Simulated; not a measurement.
**CH4Si (singlet): B2PLYP, PBE-QIDH, RKS PBE0 over a scan of the scale of all distances, cc-pVDZ**

Aim: run CH4Si (singlet) with these functionals over a scan of the scale of all distances, and hold them against the top wave-function level at the same points.

Computed with an electronic-structure code, Gaussian basis. Level: cc-pVDZ, all electrons in the functionals, frozen cores in the correlation of double hybrids and RPA.

The runs, in order: B2PLYP, PBE-QIDH, RKS PBE0, at 0.892; 1.000; 1.122; 1.317; 1.514; 1.744; 2.032; 2.407 (not every functional at every point).

21 further runs of the same task are left out: 1 for a mislabelled method, 18 that didn't finish, 2 set aside as unsound or not needed.

### Step 1. What is computed

The geometry derives from a PBE0/def2-TZVP stationary point (not a proven minimum). All distances are scaled together.

6 atoms, charge 0, spin multiplicity 1.

Atoms are counted from 1 here; the program's logs count them from 0.

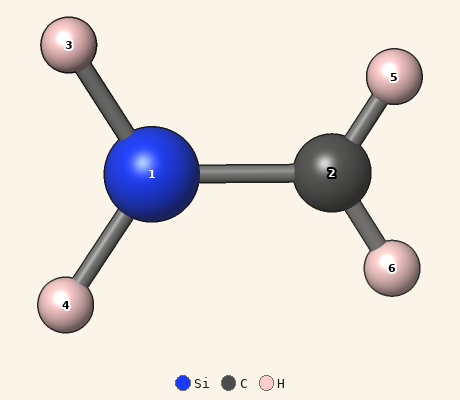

The structure; silicon blue, carbon dark grey, hydrogen pink; atoms are numbered from 1 in the order of the file.

As a file:

```
Si    0.0000    0.0000    0.5945
C     0.0000    0.0000   -1.3115
H     0.0000    1.3963    1.4896
H     0.0000   -1.3963    1.4896
H     0.0000    1.0294   -1.9588
H     0.0000   -1.0294   -1.9588
```

No dispersion term is added.

The geometry shown and the zero of energy belong to the point 1.122. The yardstick, RCCSDT(Q), and other wave-function levels (R restricted, U unrestricted, valence and pair active spaces) come from earlier runs.

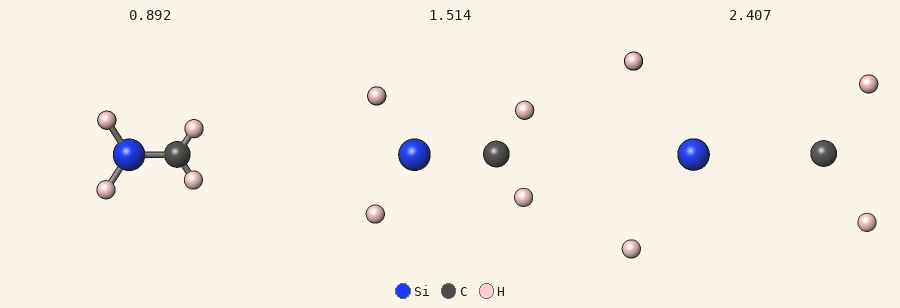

Three points of the scan; sticks are drawn by distance.

### Step 2. B2PLYP, 0.892

in.yaml reads:

```yaml
crystal:
  periodic: [false, false, false]
  atoms:
    - {symbol: Si, position_ang: [0.000000, 0.000000, 0.472661]}
    - {symbol: C, position_ang: [0.000000, 0.000000, -1.042651]}
    - {symbol: H, position_ang: [0.000000, 1.110055, 1.184244]}
    - {symbol: H, position_ang: [0.000000, -1.110055, 1.184244]}
    - {symbol: H, position_ang: [0.000000, 0.818383, -1.557262]}
    - {symbol: H, position_ang: [0.000000, -0.818383, -1.557262]}
basis:
  gaussian: {orbitals: cc-pVDZ}
hamiltonian: {xc: {name: B2PLYP}}
correlation: {electrons: outside_noble_gas}
```

Run with:

```
$ dft run in.yaml --threads 1 --pin off --events-out ev --progress --plain --max-ram 2393MiB
```

The log of the run (excerpt; [...] marks lines left out):

```text
Functional definition: B2PLYP
  name "B2PLYP"
  cite "Grimme, J. Chem. Phys. 124, 034108 (2006) doi:10.1063/1.2148954"
  cite "Becke, Phys. Rev. A 38, 3098 (1988) doi:10.1103/PhysRevA.38.3098"
  cite "Lee, Yang & Parr, Phys. Rev. B 37, 785 (1988) doi:10.1103/PhysRevB.37.785"
[...]
486 factors; integrals over basis functions are off by at most 7.7e-4 eV
[...]
mean field -8968.65561767 eV, -329.5920147763 hartree, gradient 7.2e-6 eV, S^2 0.000000; 0 other end points of the search recorded, 0 dependent functions left out
6 core orbitals not correlated: weight in the atoms' cores, before any rotation towards them, 1.000 or more for the frozen orbitals, at most 0.000 for the correlated occupied ones
reference -8968.65574457 eV, -329.5920194396 hartree; 6, 6 occupied and 40, 40 virtual orbitals, 486 factors
second order -7.89328887 eV of doubles, -0.00000000 eV of singles
Total energy: -8970.78693256 eV, -329.6703391538 hartree
```

Wall time 1.2 s (1 thread of Arm Neoverse V1, shared host).

### Step 3. B2PLYP, 1.000

in.yaml reads:

```yaml
crystal:
  periodic: [false, false, false]
  atoms:
    - {symbol: Si, position_ang: [0.000000, 0.000000, 0.529889]}
    - {symbol: C, position_ang: [0.000000, 0.000000, -1.168891]}
    - {symbol: H, position_ang: [0.000000, 1.244456, 1.327628]}
    - {symbol: H, position_ang: [0.000000, -1.244456, 1.327628]}
    - {symbol: H, position_ang: [0.000000, 0.917470, -1.745809]}
    - {symbol: H, position_ang: [0.000000, -0.917470, -1.745809]}
basis:
  gaussian: {orbitals: cc-pVDZ}
magnetization: {spin_polarized: true, initial_magnetization: 0}
hamiltonian: {xc: {name: B2PLYP}}
correlation: {electrons: outside_noble_gas}
```

The command is unchanged.

The log of the run (excerpt; [...] marks lines left out):

```text
Functional definition: B2PLYP
  name "B2PLYP"
  cite "Grimme, J. Chem. Phys. 124, 034108 (2006) doi:10.1063/1.2148954"
  cite "Becke, Phys. Rev. A 38, 3098 (1988) doi:10.1103/PhysRevA.38.3098"
  cite "Lee, Yang & Parr, Phys. Rev. B 37, 785 (1988) doi:10.1103/PhysRevB.37.785"
[...]
488 factors; integrals over basis functions are off by at most 1.2e-3 eV
[...]
mean field -8970.87332030 eV, -329.6735138446 hartree, gradient 1.2e-6 eV, S^2 0.000000; 2 other end points of the search recorded, 0 dependent functions left out
6 core orbitals not correlated: weight in the atoms' cores, before any rotation towards them, 1.000 or more for the frozen orbitals, at most 0.000 for the correlated occupied ones
reference -8970.87345515 eV, -329.6735188004 hartree; 6, 6 occupied and 40, 40 virtual orbitals, 488 factors
second order -8.33346324 eV of doubles, -0.00000000 eV of singles
Total energy: -8973.12349023 eV, -329.7562060642 hartree
```

Wall time 2.7 s (1 thread of Arm Neoverse V1, shared host).

From the report: ⟨S²⟩ of the determinant 0.000 (pure singlet: 0.00).

### Step 4. B2PLYP, 1.122

in.yaml reads:

```yaml
crystal:
  periodic: [false, false, false]
  atoms:
    - {symbol: Si, position_ang: [0.000000, 0.000000, 0.594536]}
    - {symbol: C, position_ang: [0.000000, 0.000000, -1.311496]}
    - {symbol: H, position_ang: [0.000000, 1.396280, 1.489599]}
    - {symbol: H, position_ang: [0.000000, -1.396280, 1.489599]}
    - {symbol: H, position_ang: [0.000000, 1.029401, -1.958798]}
    - {symbol: H, position_ang: [0.000000, -1.029401, -1.958798]}
basis:
  gaussian: {orbitals: cc-pVDZ}
magnetization: {spin_polarized: true, initial_magnetization: 0}
hamiltonian: {xc: {name: B2PLYP}}
correlation: {electrons: outside_noble_gas}
```

Launched as before.

The log of the run (excerpt; [...] marks lines left out):

```text
Functional definition: B2PLYP
  name "B2PLYP"
  cite "Grimme, J. Chem. Phys. 124, 034108 (2006) doi:10.1063/1.2148954"
  cite "Becke, Phys. Rev. A 38, 3098 (1988) doi:10.1103/PhysRevA.38.3098"
  cite "Lee, Yang & Parr, Phys. Rev. B 37, 785 (1988) doi:10.1103/PhysRevB.37.785"
[...]
492 factors; integrals over basis functions are off by at most 1.2e-3 eV
[...]
mean field -8969.39125068 eV, -329.6190487907 hartree, gradient 2.5e-6 eV, S^2 0.299263; 4 other end points of the search recorded, 0 dependent functions left out
6 core orbitals not correlated: weight in the atoms' cores, before any rotation towards them, 1.000 or more for the frozen orbitals, at most 0.000 for the correlated occupied ones
reference -8969.39138859 eV, -329.6190538588 hartree; 6, 6 occupied and 40, 40 virtual orbitals, 492 factors
second order -8.31505382 eV of doubles, -0.00000000 eV of singles
Total energy: -8971.63645312 eV, -329.7015584586 hartree
```

Wall time 5 s (1 thread of Arm Neoverse V1, shared host).

From the report: ⟨S²⟩ of the determinant 0.299 (pure singlet: 0.00).

### Step 5. B2PLYP, 1.317

in.yaml reads:

```yaml
crystal:
  periodic: [false, false, false]
  atoms:
    - {symbol: Si, position_ang: [0.000000, 0.000000, 0.697864]}
    - {symbol: C, position_ang: [0.000000, 0.000000, -1.539429]}
    - {symbol: H, position_ang: [0.000000, 1.638949, 1.748486]}
    - {symbol: H, position_ang: [0.000000, -1.638949, 1.748486]}
    - {symbol: H, position_ang: [0.000000, 1.208308, -2.299230]}
    - {symbol: H, position_ang: [0.000000, -1.208308, -2.299230]}
basis:
  gaussian: {orbitals: cc-pVDZ}
magnetization: {spin_polarized: true, initial_magnetization: 0}
hamiltonian: {xc: {name: B2PLYP}}
correlation: {electrons: outside_noble_gas}
```

Launched as before.

The log of the run (excerpt; [...] marks lines left out):

```text
Functional definition: B2PLYP
  name "B2PLYP"
  cite "Grimme, J. Chem. Phys. 124, 034108 (2006) doi:10.1063/1.2148954"
  cite "Becke, Phys. Rev. A 38, 3098 (1988) doi:10.1103/PhysRevA.38.3098"
  cite "Lee, Yang & Parr, Phys. Rev. B 37, 785 (1988) doi:10.1103/PhysRevB.37.785"
[...]
494 factors; integrals over basis functions are off by at most 1.1e-3 eV
[...]
mean field -8964.22182828 eV, -329.4290760216 hartree, gradient 5.8e-6 eV, S^2 0.789173; 10 other end points of the search recorded, 0 dependent functions left out
6 core orbitals not correlated: weight in the atoms' cores, before any rotation towards them, 1.000 or more for the frozen orbitals, at most 0.000 for the correlated occupied ones
reference -8964.22197063 eV, -329.4290812527 hartree; 6, 6 occupied and 40, 40 virtual orbitals, 494 factors
second order -8.25577454 eV of doubles, -0.00000000 eV of singles
Total energy: -8966.45102975 eV, -329.5109976647 hartree
```

It took 8 s on 1 thread of Arm Neoverse V1, shared host.

From the report: ⟨S²⟩ of the determinant 0.789 (pure singlet: 0.00). The determinant is far from a pure spin state, so its energy mixes those of several spin states (harmless only where they are near-degenerate, as at dissociation).

From 1.122: +500.3 kJ/mol.

### Step 6. B2PLYP, 1.514

in.yaml reads:

```yaml
crystal:
  periodic: [false, false, false]
  atoms:
    - {symbol: Si, position_ang: [0.000000, 0.000000, 0.802252]}
    - {symbol: C, position_ang: [0.000000, 0.000000, -1.769701]}
    - {symbol: H, position_ang: [0.000000, 1.884106, 2.010029]}
    - {symbol: H, position_ang: [0.000000, -1.884106, 2.010029]}
    - {symbol: H, position_ang: [0.000000, 1.389050, -2.643155]}
    - {symbol: H, position_ang: [0.000000, -1.389050, -2.643155]}
basis:
  gaussian: {orbitals: cc-pVDZ}
magnetization: {spin_polarized: true, initial_magnetization: 0}
hamiltonian: {xc: {name: B2PLYP}}
correlation: {electrons: outside_noble_gas}
```

Launched as before.

The log of the run (excerpt; [...] marks lines left out):

```text
Functional definition: B2PLYP
  name "B2PLYP"
  cite "Grimme, J. Chem. Phys. 124, 034108 (2006) doi:10.1063/1.2148954"
  cite "Becke, Phys. Rev. A 38, 3098 (1988) doi:10.1103/PhysRevA.38.3098"
  cite "Lee, Yang & Parr, Phys. Rev. B 37, 785 (1988) doi:10.1103/PhysRevB.37.785"
[...]
496 factors; integrals over basis functions are off by at most 1.3e-3 eV
[...]
mean field -8959.50514169 eV, -329.2557409865 hartree, gradient 1.6e-6 eV, S^2 1.329459; 12 other end points of the search recorded, 0 dependent functions left out
6 core orbitals not correlated: weight in the atoms' cores, before any rotation towards them, 1.000 or more for the frozen orbitals, at most 0.000 for the correlated occupied ones
reference -8959.50532161 eV, -329.2557475983 hartree; 6, 6 occupied and 40, 40 virtual orbitals, 496 factors
second order -7.79820330 eV of doubles, -0.00000000 eV of singles
Total energy: -8961.61083650 eV, -329.3331238435 hartree
```

It took 15 s on 1 thread of Arm Neoverse V1, shared host.

From the report: ⟨S²⟩ of the determinant 1.329 (pure singlet: 0.00). The determinant is far from a pure spin state, so its energy mixes those of several spin states (harmless only where they are near-degenerate, as at dissociation).

From 1.122: +967.3 kJ/mol.

### Step 7. B2PLYP, 1.744

in.yaml reads:

```yaml
crystal:
  periodic: [false, false, false]
  atoms:
    - {symbol: Si, position_ang: [0.000000, 0.000000, 0.924127]}
    - {symbol: C, position_ang: [0.000000, 0.000000, -2.038546]}
    - {symbol: H, position_ang: [0.000000, 2.170331, 2.315383]}
    - {symbol: H, position_ang: [0.000000, -2.170331, 2.315383]}
    - {symbol: H, position_ang: [0.000000, 1.600068, -3.044691]}
    - {symbol: H, position_ang: [0.000000, -1.600068, -3.044691]}
basis:
  gaussian: {orbitals: cc-pVDZ}
magnetization: {spin_polarized: true, initial_magnetization: 0}
hamiltonian: {xc: {name: B2PLYP}}
correlation: {electrons: outside_noble_gas}
```

Same command.

The log of the run (excerpt; [...] marks lines left out):

```text
Functional definition: B2PLYP
  name "B2PLYP"
  cite "Grimme, J. Chem. Phys. 124, 034108 (2006) doi:10.1063/1.2148954"
  cite "Becke, Phys. Rev. A 38, 3098 (1988) doi:10.1103/PhysRevA.38.3098"
  cite "Lee, Yang & Parr, Phys. Rev. B 37, 785 (1988) doi:10.1103/PhysRevB.37.785"
[...]
494 factors; integrals over basis functions are off by at most 1.0e-3 eV
[...]
mean field -8956.21284410 eV, -329.1347512817 hartree, gradient 2.0e-6 eV, S^2 2.308418; 17 other end points of the search recorded, 0 dependent functions left out
6 core orbitals not correlated: weight in the atoms' cores, before any rotation towards them, 1.000 or more for the frozen orbitals, at most 0.000 for the correlated occupied ones
reference -8956.21305325 eV, -329.1347589676 hartree; 6, 6 occupied and 40, 40 virtual orbitals, 494 factors
second order -5.90943998 eV of doubles, -0.00000000 eV of singles
Total energy: -8957.80860204 eV, -329.1933943042 hartree
```

It took 24 s on 1 thread of Arm Neoverse V1, shared host.

From the report: ⟨S²⟩ of the determinant 2.308 (pure singlet: 0.00). The determinant is far from a pure spin state, so its energy mixes those of several spin states (harmless only where they are near-degenerate, as at dissociation).

From 1.122: +1334.2 kJ/mol.

### Step 8. B2PLYP, 2.032

in.yaml reads:

```yaml
crystal:
  periodic: [false, false, false]
  atoms:
    - {symbol: Si, position_ang: [0.000000, 0.000000, 1.076735]}
    - {symbol: C, position_ang: [0.000000, 0.000000, -2.375186]}
    - {symbol: H, position_ang: [0.000000, 2.528735, 2.697740]}
    - {symbol: H, position_ang: [0.000000, -2.528735, 2.697740]}
    - {symbol: H, position_ang: [0.000000, 1.864299, -3.547484]}
    - {symbol: H, position_ang: [0.000000, -1.864299, -3.547484]}
basis:
  gaussian: {orbitals: cc-pVDZ}
magnetization: {spin_polarized: true, initial_magnetization: 0}
hamiltonian: {xc: {name: B2PLYP}}
correlation: {electrons: outside_noble_gas}
```

The command is unchanged.

The log of the run (excerpt; [...] marks lines left out):

```text
Functional definition: B2PLYP
  name "B2PLYP"
  cite "Grimme, J. Chem. Phys. 124, 034108 (2006) doi:10.1063/1.2148954"
  cite "Becke, Phys. Rev. A 38, 3098 (1988) doi:10.1103/PhysRevA.38.3098"
  cite "Lee, Yang & Parr, Phys. Rev. B 37, 785 (1988) doi:10.1103/PhysRevB.37.785"
[...]
490 factors; integrals over basis functions are off by at most 1.1e-3 eV
[...]
mean field -8954.29971778 eV, -329.0644451862 hartree, gradient 2.0e-6 eV, S^2 3.086170; 19 other end points of the search recorded, 0 dependent functions left out
6 core orbitals not correlated: weight in the atoms' cores, before any rotation towards them, 1.000 or more for the frozen orbitals, at most 0.000 for the correlated occupied ones
reference -8954.29995578 eV, -329.0644539323 hartree; 6, 6 occupied and 40, 40 virtual orbitals, 490 factors
second order -4.23375688 eV of doubles, -0.00000000 eV of singles
Total energy: -8955.44307013 eV, -329.1064626101 hartree
```

It took 28 s on 1 thread of Arm Neoverse V1, shared host.

From the report: ⟨S²⟩ of the determinant 3.086 (pure singlet: 0.00). The determinant is far from a pure spin state, so its energy mixes those of several spin states (harmless only where they are near-degenerate, as at dissociation).

From 1.122: +1562.4 kJ/mol.

### Step 9. B2PLYP, 2.407

in.yaml reads:

```yaml
crystal:
  periodic: [false, false, false]
  atoms:
    - {symbol: Si, position_ang: [0.000000, 0.000000, 1.275443]}
    - {symbol: C, position_ang: [0.000000, 0.000000, -2.813520]}
    - {symbol: H, position_ang: [0.000000, 2.995406, 3.195601]}
    - {symbol: H, position_ang: [0.000000, -2.995406, 3.195601]}
    - {symbol: H, position_ang: [0.000000, 2.208350, -4.202162]}
    - {symbol: H, position_ang: [0.000000, -2.208350, -4.202162]}
basis:
  gaussian: {orbitals: cc-pVDZ}
magnetization: {spin_polarized: true, initial_magnetization: 0}
hamiltonian: {xc: {name: B2PLYP}}
correlation: {electrons: outside_noble_gas}
```

Same command.

The log of the run (excerpt; [...] marks lines left out):

```text
Functional definition: B2PLYP
  name "B2PLYP"
  cite "Grimme, J. Chem. Phys. 124, 034108 (2006) doi:10.1063/1.2148954"
  cite "Becke, Phys. Rev. A 38, 3098 (1988) doi:10.1103/PhysRevA.38.3098"
  cite "Lee, Yang & Parr, Phys. Rev. B 37, 785 (1988) doi:10.1103/PhysRevB.37.785"
[...]
497 factors; integrals over basis functions are off by at most 4.2e-4 eV
[...]
mean field -8953.54368907 eV, -329.0366616436 hartree, gradient 3.6e-10 eV, S^2 3.725567; 25 other end points of the search recorded, 0 dependent functions left out
6 core orbitals not correlated: weight in the atoms' cores, before any rotation towards them, 1.000 or more for the frozen orbitals, at most 0.000 for the correlated occupied ones
reference -8953.54395907 eV, -329.0366715658 hartree; 6, 6 occupied and 40, 40 virtual orbitals, 497 factors
second order -3.57249358 eV of doubles, -0.00000000 eV of singles
Total energy: -8954.50853234 eV, -329.0721189795 hartree
```

Wall time 55 s (1 thread of Arm Neoverse V1, shared host).

From the report: ⟨S²⟩ of the determinant 3.726 (pure singlet: 0.00). The determinant is far from a pure spin state, so its energy mixes those of several spin states (harmless only where they are near-degenerate, as at dissociation).

From 1.122: +1652.6 kJ/mol.

### Step 10. PBE-QIDH, 0.892

in.yaml reads:

```yaml
crystal:
  periodic: [false, false, false]
  atoms:
    - {symbol: Si, position_ang: [0.000000, 0.000000, 0.472661]}
    - {symbol: C, position_ang: [0.000000, 0.000000, -1.042651]}
    - {symbol: H, position_ang: [0.000000, 1.110055, 1.184244]}
    - {symbol: H, position_ang: [0.000000, -1.110055, 1.184244]}
    - {symbol: H, position_ang: [0.000000, 0.818383, -1.557262]}
    - {symbol: H, position_ang: [0.000000, -0.818383, -1.557262]}
basis:
  gaussian: {orbitals: cc-pVDZ}
hamiltonian: {xc: {name: PBE-QIDH}}
correlation: {electrons: outside_noble_gas}
```

The command is unchanged.

The log of the run (excerpt; [...] marks lines left out):

```text
Functional definition: PBE-QIDH
  name "PBE-QIDH"
  cite "Brémond, Sancho-García, Pérez-Jiménez & Adamo, J. Chem. Phys. 141, 031101 (2014) doi:10.1063/1.4890314"
  cite "Perdew, Burke & Ernzerhof, Phys. Rev. Lett. 77, 3865 (1996) doi:10.1103/PhysRevLett.77.3865"
[...]
486 factors; integrals over basis functions are off by at most 7.7e-4 eV
[...]
mean field -8965.44361473 eV, -329.4739758453 hartree, gradient 9.3e-6 eV, S^2 0.000000; 0 other end points of the search recorded, 0 dependent functions left out
6 core orbitals not correlated: weight in the atoms' cores, before any rotation towards them, 1.000 or more for the frozen orbitals, at most 0.000 for the correlated occupied ones
reference -8965.44362383 eV, -329.4739761797 hartree; 6, 6 occupied and 40, 40 virtual orbitals, 486 factors
second order -7.29880989 eV of doubles, -0.00000000 eV of singles
Total energy: -8967.87656046 eV, -329.5633849517 hartree
```

Run time: 1.2 s. Hardware: 1 thread of Arm Neoverse V1, shared host.

### Step 11. PBE-QIDH, 1.000

in.yaml reads:

```yaml
crystal:
  periodic: [false, false, false]
  atoms:
    - {symbol: Si, position_ang: [0.000000, 0.000000, 0.529889]}
    - {symbol: C, position_ang: [0.000000, 0.000000, -1.168891]}
    - {symbol: H, position_ang: [0.000000, 1.244456, 1.327628]}
    - {symbol: H, position_ang: [0.000000, -1.244456, 1.327628]}
    - {symbol: H, position_ang: [0.000000, 0.917470, -1.745809]}
    - {symbol: H, position_ang: [0.000000, -0.917470, -1.745809]}
basis:
  gaussian: {orbitals: cc-pVDZ}
magnetization: {spin_polarized: true, initial_magnetization: 0}
hamiltonian: {xc: {name: PBE-QIDH}}
correlation: {electrons: outside_noble_gas}
```

The command is unchanged.

The log of the run (excerpt; [...] marks lines left out):

```text
Functional definition: PBE-QIDH
  name "PBE-QIDH"
  cite "Brémond, Sancho-García, Pérez-Jiménez & Adamo, J. Chem. Phys. 141, 031101 (2014) doi:10.1063/1.4890314"
  cite "Perdew, Burke & Ernzerhof, Phys. Rev. Lett. 77, 3865 (1996) doi:10.1103/PhysRevLett.77.3865"
[...]
488 factors; integrals over basis functions are off by at most 1.2e-3 eV
[...]
mean field -8967.61274544 eV, -329.5536899287 hartree, gradient 1.1e-6 eV, S^2 0.000000; 2 other end points of the search recorded, 0 dependent functions left out
6 core orbitals not correlated: weight in the atoms' cores, before any rotation towards them, 1.000 or more for the frozen orbitals, at most 0.000 for the correlated occupied ones
reference -8967.61275494 eV, -329.5536902779 hartree; 6, 6 occupied and 40, 40 virtual orbitals, 488 factors
second order -7.63809049 eV of doubles, -0.00000000 eV of singles
Total energy: -8970.15878510 eV, -329.6472551605 hartree
```

Wall time 4 s (1 thread of Arm Neoverse V1, shared host).

From the report: ⟨S²⟩ of the determinant 0.000 (pure singlet: 0.00).

### Step 12. PBE-QIDH, 1.122

in.yaml reads:

```yaml
crystal:
  periodic: [false, false, false]
  atoms:
    - {symbol: Si, position_ang: [0.000000, 0.000000, 0.594536]}
    - {symbol: C, position_ang: [0.000000, 0.000000, -1.311496]}
    - {symbol: H, position_ang: [0.000000, 1.396280, 1.489599]}
    - {symbol: H, position_ang: [0.000000, -1.396280, 1.489599]}
    - {symbol: H, position_ang: [0.000000, 1.029401, -1.958798]}
    - {symbol: H, position_ang: [0.000000, -1.029401, -1.958798]}
basis:
  gaussian: {orbitals: cc-pVDZ}
magnetization: {spin_polarized: true, initial_magnetization: 0}
hamiltonian: {xc: {name: PBE-QIDH}}
correlation: {electrons: outside_noble_gas}
```

Launched as before.

The log of the run (excerpt; [...] marks lines left out):

```text
Functional definition: PBE-QIDH
  name "PBE-QIDH"
  cite "Brémond, Sancho-García, Pérez-Jiménez & Adamo, J. Chem. Phys. 141, 031101 (2014) doi:10.1063/1.4890314"
  cite "Perdew, Burke & Ernzerhof, Phys. Rev. Lett. 77, 3865 (1996) doi:10.1103/PhysRevLett.77.3865"
[...]
492 factors; integrals over basis functions are off by at most 1.2e-3 eV
[...]
mean field -8966.10549334 eV, -329.4982994355 hartree, gradient 1.9e-6 eV, S^2 0.464074; 2 other end points of the search recorded, 0 dependent functions left out
6 core orbitals not correlated: weight in the atoms' cores, before any rotation towards them, 1.000 or more for the frozen orbitals, at most 0.000 for the correlated occupied ones
reference -8966.10550324 eV, -329.4982997996 hartree; 6, 6 occupied and 40, 40 virtual orbitals, 492 factors
second order -7.26626472 eV of doubles, -0.00000000 eV of singles
Total energy: -8968.52759148 eV, -329.5873099007 hartree
```

Wall time 4.5 s (1 thread of Arm Neoverse V1, shared host).

From the report: ⟨S²⟩ of the determinant 0.464 (pure singlet: 0.00).

[end of part 1 of 2]
